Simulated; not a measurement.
# SiC (P6_3mc): P_Si, q = +1

Wanted: the geometry of P_Si at charge +1 in SiC (P6_3mc), and the states that it brings. We take a cell of 108 host atoms with 1 Si taken out and 1 P put in.

Program: an electronic-structure code. Level of theory: plane-wave PAW DFT, r2SCAN; relaxation and single points of a defect supercell at fixed charge in a uniform background. Results are calculated unless marked as measured.

### 1. The structure

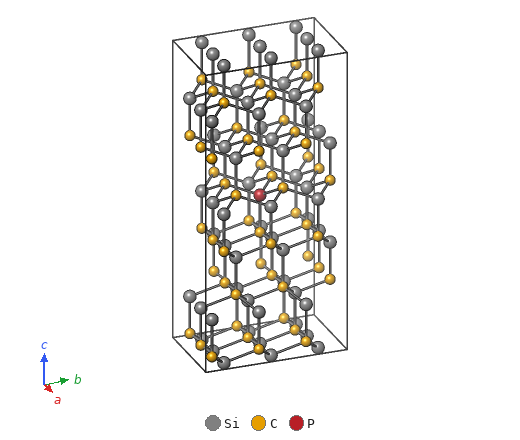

The starting structure, seen slightly off an axis (silicon grey, carbon orange, phosphorus red). Some periodic images of atoms are drawn too.

The cell holds 108 atoms: 53 Si, 54 C and 1 P. Cell: a = 9.236 Å, b = 9.236 Å, c = 15.108 Å, α = 90.0°, β = 90.0°, γ = 120.0°. It derives from SiC (space group P6_3mc). Nearest the centre at fractional (0.667, 0.667, 0.500): P101 at 0.00 Å, C71 at 1.89 Å, C107 at 1.89 Å, C59 at 1.89 Å, C104 at 1.89 Å, Si77 at 3.08 Å, Si53 at 3.08 Å, Si5 at 3.08 Å. The cell carries charge +1.

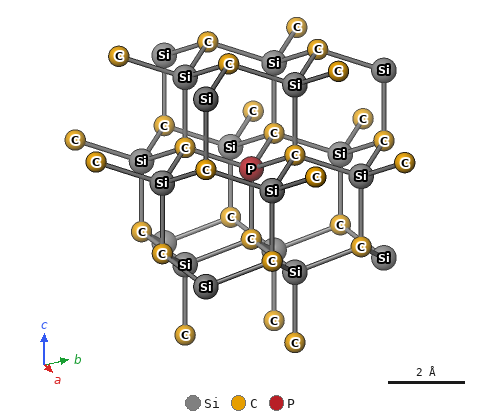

The atoms within 5 Å of the centre.

The host's dielectric constants go in as inputs: (7.09, 7.09, 7.35) for the electrons alone, (10.43, 10.43, 10.95) with the ions, computed on the host (DFPT, PBEsol, on the r2SCAN cell), and a cell off the functional's own equilibrium shifts the ionic part.

The cell's shortest repeat is 9.2 Å.

### 2. Relaxing the atoms, r2SCAN

Random displacements of about 0.05 Å break the site symmetry at the start, so that the relaxation can reach a distorted minimum if there is one. Forces are taken at one point at (¼, ¼, ¼). The cell holds 1 electron fewer than the neutral one, with a uniform background that keeps it neutral on the whole.

File qp1.relax/input.yaml:

```yaml
crystal:
  lattice:
    - [3.07866498, 0.0, 0.0]
    - [-1.53933249, 2.66620208, 0.0]
    - [0.0, 0.0, 15.1078644]
  atoms:
    - { symbol: Si, position: [0.33333333, 0.66666667, 0.8329854] }
    - { symbol: Si, position: [0.66666667, 0.33333333, 0.3329854] }
    - { symbol: Si, position: [0.66666667, 0.33333333, 0.66650102] }
    - { symbol: Si, position: [0.33333333, 0.66666667, 0.16650102] }
    - { symbol: Si, position: [0.0, 0.0, 0.49972248] }
    - { symbol: Si, position: [0.0, 0.0, 0.99972248] }
    - { symbol: C, position: [0.0, 0.0, 0.87436694] }
    - { symbol: C, position: [0.0, 0.0, 0.37436694] }
    - { symbol: C, position: [0.33333333, 0.66666667, 0.70799668] }
    - { symbol: C, position: [0.66666667, 0.33333333, 0.20799668] }
    - { symbol: C, position: [0.66666667, 0.33333333, 0.54152848] }
    - { symbol: C, position: [0.33333333, 0.66666667, 0.04152848] }
  supercell: [3, 3, 1]
  defects: [{ substitution: { at: 100, symbol: P } }]
total_charge: 1
basis:
  ecutwfc: 500
  xc_grid: 2
hamiltonian:
  xc: r2scan
  pseudopotentials: { kind: paw, paw: { folder: soft_1 } }
kpoints:
  mp_grid: { grid: [1, 1, 1], shift: [0.25, 0.25, 0.25] }
scf:
  occupations: { method: fixed }
  max_iter: 60
output:
  forces: true
  charged_corrections:
    epsilon: [7.09, 7.09, 7.35]
    static_epsilon: [10.43, 10.43, 10.95]
relax:
  f_tol: 0.02
  max_steps: 80
  random_displacement: { amplitude: 0.05, seed: 7289 }
checkpoint:
  write: "../qp1.relax.run"
  compress: false
  write_wavefunctions: true
  write_every: 100000
```

Launch:

```console
$ dft run input.yaml --threads 4 --pin off --max-ram 15073MiB --backend cpu --events-out ev --progress --plain --runs-dir out
```

Numbers of over 12 decimals in the logs are rounded to 6 here.

The log of the run:

```text
[... repeated set-up lines and file paths are left out, and long positions are rounded to six places ...]
Engine: dft, aarch64-unknown-linux-gnu
Pseudopotentials: kind: paw
Pseudopotential: Si, paw, valence charge 4, recommended cutoff 500 eV (meta_gga), soft_1/Si.paw
Pseudopotential: C, paw, valence charge 4, recommended cutoff 500 eV (meta_gga), soft_1/C.paw
Pseudopotential: P, paw, valence charge 5, recommended cutoff 500 eV (meta_gga), soft_1/P.paw
Functional definition: r2SCAN
  parameter k0 = 0.174
  parameter k1 = 0.065
  parameter a1 = 4.9479
  exchange = r2scan_x(k0 = k0, k1 = k1, a1 = a1)
  correlation = r2scan_c
Crystal: 108 atoms, lattice volume = 1116.095 Å³
Basis set: ecut = 500 eV, 28399 PW (Γ), exchange–correlation on 144×144×240 points (8 copies of the dense FFT grid, shifted against one another)
Bands: 324, of which v1, the nominal top of the filled ones, is band 216 counted from 1 (215 counted from 0)
Symmetry: 1 space group operations
k-points: 1
Non-local potential: Si, projectors of the file, l = 0: 2, l = 1: 2, l = 2: 1
Non-local potential: C, projectors of the file, l = 0: 2, l = 1: 2, l = 2: 1
Non-local potential: P, projectors of the file, l = 0: 2, l = 1: 2, l = 2: 1
PAW form: soft (Blöchl's): semilocal exchange-correlation on the pseudo side does not see the compensation charge
PAW frozen core: Si, regenerated for the run's functional (the file was generated under x = pbe(κ = 0.804, μ = 0.219515), c = pbe(β = 0.066725))
PAW frozen core: C, regenerated for the run's functional (the file was generated under x = pbe(κ = 0.804, μ = 0.219515), c = pbe(β = 0.066725))
PAW frozen core: P, regenerated for the run's functional (the file was generated under x = pbe(κ = 0.804, μ = 0.219515), c = pbe(β = 0.066725))
PAW one-centre angular grid: Si, 302 points (default); XC on 160 Gauss nodes
PAW one-centre angular grid: C, 302 points (default); XC on 219 of its mesh's 2255 points in the sphere
PAW one-centre angular grid: P, 302 points (default); XC on 160 Gauss nodes
Initial density: superposition of atomic densities (chi_scale 0.1, normalization cell, long waves kept (reshape's long-wave potential 0.10 eV rms))
Initial wavefunctions: pseudopotential atomic-orbital guess
Functional: x = r2scan, c = r2scan; τ floored in thin density (d = 2e-4 eV/Å³)
SCF iter   1: F=—  HF=-48323.177749 eV  |F-HF|=—  |Δ(HF+E_count)|=         —  Δρ=1.34e-1  dr2=2.50e2  dr2_τ=2.76e1  ethr=3.10e-3  ⟨swp⟩=5.0  Hψ=1112  notcnv=0  defer=104
preconditioner: auto → Resta (q_TF=auto, 2.329 Å⁻¹)  ε∞=3.9  [insulator: Δε(μ)=4.308 eV  Ē_g=13.675 eV  n_scr=244 (ndim 8)  ℏωp=23.1 eV  f_vac=0.000  ε∞_Penn≈3.9]
SCF iter   2: F=—  HF=-48260.435331 eV  |F-HF|=—  |Δ(HF+E_count)|=    6.27e1  Δρ=4.91e-2  dr2=2.55e1  dr2_τ=2.84e0  ethr=3.10e-3  ⟨swp⟩=3.0  Hψ=676  notcnv=0  defer=104
SCF iter   3: F=—  HF=-48261.892659 eV  |F-HF|=—  |Δ(HF+E_count)|=    1.46e0  Δρ=1.89e-2  dr2=2.64e0  dr2_τ=8.58e-2  ethr=3.10e-3  ⟨swp⟩=3.0  Hψ=502  notcnv=0  defer=104
SCF iter   4: F=—  HF=-48262.386365 eV  |F-HF|=—  |Δ(HF+E_count)|=   4.94e-1  Δρ=1.67e-3  dr2=2.70e-2  dr2_τ=3.00e-3  ethr=6.10e-4  ⟨swp⟩=3.0  Hψ=439  notcnv=0  defer=106
SCF iter   5: F=—  HF=-48262.389975 eV  |F-HF|=—  |Δ(HF+E_count)|=   3.61e-3  Δρ=4.70e-4  dr2=2.65e-3  dr2_τ=1.50e-4  ethr=6.25e-6  ⟨swp⟩=4.0  Hψ=389  notcnv=0  defer=106
SCF iter   6: F=—  HF=-48262.390209 eV  |F-HF|=—  |Δ(HF+E_count)|=   2.34e-4  Δρ=1.14e-4  dr2=1.83e-4  dr2_τ=1.34e-5  ethr=6.12e-7  ⟨swp⟩=2.0  Hψ=448  notcnv=0  defer=106
SCF iter   7: F=—  HF=-48262.390242 eV  |F-HF|=—  |Δ(HF+E_count)|=   3.27e-5  Δρ=3.36e-5  dr2=1.48e-5  dr2_τ=1.27e-6  ethr=4.24e-8  ⟨swp⟩=2.0  Hψ=437  notcnv=0  defer=106
SCF iter   8: F=-48262.390243 eV  HF=-48262.390243 eV  |F-HF|=1.28e-7  |Δ(HF+E_count)|=   1.06e-6  Δρ=8.33e-6  dr2=8.27e-7  dr2_τ=8.50e-8  ethr=2.31e-9  ⟨swp⟩=4.0  Hψ=922  notcnv=0
SCF 1 converged in 8 iterations: F = -48262.390243 eV  dr2 = 8.27e-7
  greatest PAW one-centre occupation: 0.748 electrons in one spin orbital (limit 2), on the P atom at site 100 (counted from 0), in its partial waves of l = 0
relax step   1: F+E_penalty+E_count = -48262.39024262 eV  Δ(F+E_penalty+E_count) = +0.000e0 eV  max|allowed force component| = 2.727e0 eV/Å  Δτ_max = 0.0000 Å  (8 SCF iters, dr2 threshold 1.00e-5 eV, accepted)
[... the SCF cycles and remarks between the steps are left out from here to the last step ...]
relax step   2: F+E_penalty+E_count = -48265.23672229 eV  Δ(F+E_penalty+E_count) = -2.846e0 eV  max|allowed force component| = 1.211e0 eV/Å  Δτ_max = 0.0703 Å  (6 SCF iters, dr2 threshold 1.00e-4 eV, accepted)
relax step   3: F+E_penalty+E_count = -48266.15767736 eV  Δ(F+E_penalty+E_count) = -9.210e-1 eV  max|allowed force component| = 2.083e-1 eV/Å  Δτ_max = 0.0537 Å  (5 SCF iters, dr2 threshold 9.16e-5 eV, accepted)
relax step   4: F+E_penalty+E_count = -48266.16441998 eV  Δ(F+E_penalty+E_count) = -6.743e-3 eV  max|allowed force component| = 9.038e-2 eV/Å  Δτ_max = 0.0128 Å  (5 SCF iters, dr2 threshold 2.71e-6 eV, accepted)
relax step   5: F+E_penalty+E_count = -48266.16631973 eV  Δ(F+E_penalty+E_count) = -1.900e-3 eV  max|allowed force component| = 2.837e-2 eV/Å  Δτ_max = 0.0038 Å  (5 SCF iters, dr2 threshold 5.11e-7 eV, accepted)
SCF iter   1: F=—  HF=-48266.167288 eV  |F-HF|=—  |Δ(HF+E_count)|=         —  Δρ=2.84e-4  dr2=8.60e-4  dr2_τ=1.08e-3  ethr=4.74e-6  ⟨swp⟩=5.0  Hψ=526  notcnv=0  defer=106
SCF iter   2: F=—  HF=-48266.167235 eV  |F-HF|=—  |Δ(HF+E_count)|=   5.36e-5  Δρ=1.68e-4  dr2=2.75e-4  dr2_τ=1.42e-6  ethr=1.99e-7  ⟨swp⟩=2.0  Hψ=536  notcnv=0  defer=106
SCF iter   3: F=—  HF=-48266.167160 eV  |F-HF|=—  |Δ(HF+E_count)|=   7.45e-5  Δρ=2.08e-5  dr2=2.87e-6  dr2_τ=2.41e-7  ethr=6.38e-8  ⟨swp⟩=2.0  Hψ=426  notcnv=0  defer=105
SCF iter   4: F=—  HF=-48266.166738 eV  |F-HF|=—  |Δ(HF+E_count)|=   4.23e-4  Δρ=6.40e-6  dr2=2.72e-7  dr2_τ=1.54e-8  ethr=6.65e-10  ⟨swp⟩=2.0  Hψ=437  notcnv=0  defer=103
SCF iter   5: F=-48266.166738 eV  HF=-48266.166738 eV  |F-HF|=7.37e-9  |Δ(HF+E_count)|=   2.13e-7  Δρ=1.22e-6  dr2=1.92e-8  dr2_τ=1.86e-9  ethr=2.31e-11  ⟨swp⟩=4.0  Hψ=922  notcnv=0
SCF 6 converged in 5 iterations: F = -48266.166738 eV  dr2 = 1.92e-8
relax step   6: F+E_penalty+E_count = -48266.16673785 eV  Δ(F+E_penalty+E_count) = -4.181e-4 eV  max|allowed force component| = 5.270e-3 eV/Å  Δτ_max = 0.0031 Å  (5 SCF iters, accepted)
NSCF: frozen V_eff on 1 k-points
the band table was solved once a step of the walk had ended and its energy, with any forces and stress, was formed, with the checks that follow a solve (1768 applications of the Hamiltonian). They found nothing against the state; [...]
iter 1 solved again at ethr=4.47e-12 eV; its pass at ethr=3.10e-3 eV (dr2=1.93e-8 eV) is discarded
SCF iter   1: F=—  HF=-48266.166738 eV  |F-HF|=—  |Δ(HF+E_count)|=         —  Δρ=1.22e-6  dr2=1.93e-8  dr2_τ=1.86e-9  ethr=4.47e-12  ⟨swp⟩=1.0  Hψ=900  notcnv=0
SCF iter   2: F=-48266.166738 eV  HF=-48266.166738 eV  |F-HF|=9.46e-10  |Δ(HF+E_count)|=   1.70e-9  Δρ=5.80e-7  dr2=3.28e-9  dr2_τ=1.59e-10  ethr=4.47e-12  ⟨swp⟩=3.0  Hψ=748  notcnv=0
SCF 7 converged in 2 iterations: F = -48266.166738 eV  dr2 = 3.28e-9
NSCF: frozen V_eff on 1 k-points
the band table was solved once a step of the walk had ended and its energy, with any forces and stress, was formed, with the checks that follow a solve (1052 applications of the Hamiltonian). They found nothing against the state; [...]
SCF converged after 2 iterations
Free energy (F): -48266.166738 eV
Harris-Foulkes:  -48266.166738 eV  (|F-HF|=9.46e-10)
Internal energy: -48266.166738 eV  (E = F + TS)
E sigma→0 (E₀):  -48266.166738 eV
Fermi energy:    9.139723 eV
--- Per-component energies (eV) ---
  E_band       = 1358.532056
  E_kinetic    = 7216.374751
  E_local      = -5157.781193  (includes V_loc(G=0)·N_el)
  E_nonlocal   = 2382.784216
  E_hartree    = 1745.277757
  E_xc         = -5481.821278
  E_vxc        = -6360.554268  (∫ρ·V_xc dr)
  E_paw        = -33520.216892  (= ΣΔE_a)
  E_vpaw       = -508.891049  (= ΣTr[D̂ρ^β])
  E_aug_tail   = 0.000783  (compensation charges beyond the density's cutoff)
  E_vtau       = 296.043426  (kinetic-family band-sum trace: ∫τ·v_τ [+ j·A + Jᵃ·Aᵃ] dr)
  E_ewald      = -15445.305296
  E_core_change = -5.479586  (= ΣΔE_core)
  E_smearing   = -0.000000  (= −TS)
  E_closure    = -0.000000  (closes the sum)
  E_deformation_potential = 18.074093  (in the stress; not in F)
  Σ components = -48266.166738   (vs F -48266.166738, Δ=0.00e0)
--- Forces (eV/Å), atoms counted from 1 ---
  atom   1  Si    -0.00099171    -0.00104431    -0.00043569
  atom   2  Si     0.00481806    -0.00260367    -0.00165953
  [... 2 atoms left out ...]
  atom   5  Si    -0.00105351     0.00038262    -0.00121485
  [... 47 atoms left out ...]
  atom  53  Si    -0.00033998     0.00036647    -0.00032007
  [... 5 atoms left out ...]
  atom  59  C      0.00215326    -0.00161645    -0.00175696
  [... 5 atoms left out ...]
  atom  65  Si     0.00000536     0.00118159    -0.00091403
  [... 5 atoms left out ...]
  atom  71  C      0.00251955    -0.00083753    -0.00318970
  [... 5 atoms left out ...]
  atom  77  Si    -0.00128617    -0.00112426    -0.00121535
  [... 11 atoms left out ...]
  atom  89  Si    -0.00299316     0.00084796    -0.00173234
  [... 11 atoms left out ...]
  atom 101  P     -0.00214808     0.00120988    -0.00065498
  [... 2 atoms left out ...]
  atom 104  C     -0.00280182     0.00132029     0.00150410
  [... 2 atoms left out ...]
  atom 107  C      0.00177491    -0.00027845    -0.00275419
  [... 1 atom left out ...]
  max |Σ_I F_I| component: 9.19e-2 eV/Å
--- Charged-cell corrections in eV (Makov–Payne, q = +1.000 e, ε = [10.430, 10.430, 10.950]) ---
  F (periodic)     = -48266.166738  (uncorrected; the corrections below are reported, never added to it)
  E_corr1          = +0.166523  (monopole, q²α_M/2ε̄L, of the cell on which ε is isotropic)
  F Makov-Payne    = -48266.000215  (F + E_corr1; no measured alignment; for a localised charge, not one spread in a band: unchecked)
  no potential alignment in this run, which stands beside a crystal: run the host's input off dft write-host-input, and read the two finished runs by dft place-levels (neither reads a slab, a wire or a sheet, whose cell leaves a vacuum)
--- Band table (eV) ---
  k-point 0: bands = ["-7.0608", "-6.2684", "-6.0783", "-5.9334", [... 316 left out ...] "18.0701", "18.0851", "18.1389", "18.1574"]
--- Relaxed structure (6 steps of the walk, 6 accepted, 0 SCFs on fresh bases) ---
  F+E_penalty+E_count = -48266.16673785 eV   max|allowed force component| = 5.270e-3 eV/Å
  atoms:
    - { symbol: Si, position: [0.111940, 0.222096, 0.833587] }
    - { symbol: Si, position: [0.222262, 0.111702, 0.332688] }
    [... 2 atoms left out ...]
    - { symbol: Si, position: [1.272306308132149e-6, 0.002742, 0.499115] }
    [... 47 atoms left out ...]
    - { symbol: Si, position: [0.331323, 0.334076, 0.499108] }
    [... 5 atoms left out ...]
    - { symbol: C, position: [0.559133, 0.451746, 0.540672] }
    [... 5 atoms left out ...]
    - { symbol: Si, position: [0.331569, 0.665364, 0.499141] }
    [... 5 atoms left out ...]
    - { symbol: C, position: [0.559118, 0.774988, 0.540684] }
    [... 5 atoms left out ...]
    - { symbol: Si, position: [0.668711, 0.002513, 0.499144] }
    [... 11 atoms left out ...]
    - { symbol: Si, position: [0.668672, 0.334204, 0.499136] }
    [... 11 atoms left out ...]
    - { symbol: P, position: [0.666790, 0.667307, 0.500135] }
    [... 2 atoms left out ...]
    - { symbol: C, position: [0.666442, 0.667540, 0.378833] }
    [... 2 atoms left out ...]
    - { symbol: C, position: [0.882368, 0.774953, 0.540680] }
    [... 1 atom left out ...]
```

Elapsed: 2.6 min, on 4 threads of Arm Neoverse V2, shared host; peak memory 3 GiB.

Relaxation path:

```csv
step,energy less that of the first step (eV),largest force component (eV/Å)
1,0.0000,2.7273
2,-2.8465,1.2105
3,-3.7674,0.2083
4,-3.7742,0.0904
5,-3.7761,0.0284
6,-3.7765,0.0053
```

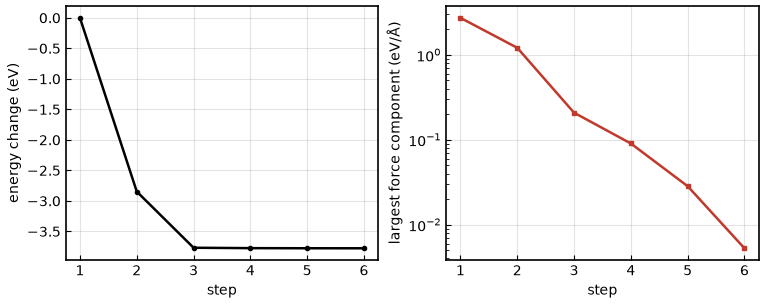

Energy and largest force along the relaxation.

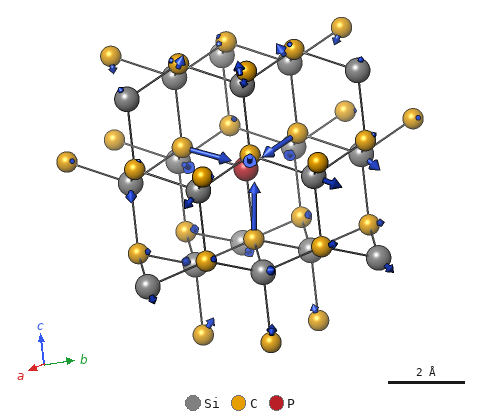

Displacements in the relaxation from the typed sites near the centre, exaggerated, the mean shift taken out; the longest in the cell stands for 0.06 Å.

The atoms that moved most (Å, from the sites as typed, ahead of the random displacement, the mean shift of all atoms taken out):

```csv
atom,dx,dy,dz,length
C104,-0.008,0.005,0.063,0.064
C59,-0.003,0.056,-0.017,0.059
C107,-0.049,-0.025,-0.017,0.058
C71,0.043,-0.025,-0.017,0.053
Si53,-0.024,0.004,-0.014,0.028
Si5,-0.015,0.020,-0.014,0.028
Si62,-0.020,0.011,0.002,0.023
Si77,0.005,0.018,-0.013,0.023
```

The largest force component ends at 0.0053 eV/Å, within the tolerance of 0.02 eV/Å. The energy fell by 3.78 eV, counted from the randomly displaced start.

Neighbours of P101 at the end:

```csv
atom,distance (Å)
C71,1.828
C59,1.830
C107,1.830
C104,1.833
Si29,3.085
Si89,3.085
Si77,3.087
Si65,3.087
Si63,3.088
Si5,3.088
Si53,3.088
Si98,3.091
Si50,3.092
Si99,3.092
Si51,3.092
Si62,3.093
```

(Part 1 of 2 ends here.)

[Logs are printed without paths, hosts, clocks, repeated set-up lines and the standing remarks that a program may print on its own settings, such as how far it seeks lower states.]

[Hosts, paths, dates, database ids (printed as entryN), source tags and the programs' standing remarks are cut or masked in the printed files.]

[A defect's name tells the site on which it was built; relaxed atoms can leave that site.]

[For some hosts the program warned that the k-mesh of the response run may be too coarse for force constants and the static dielectric constant; such warnings are not shown here.]
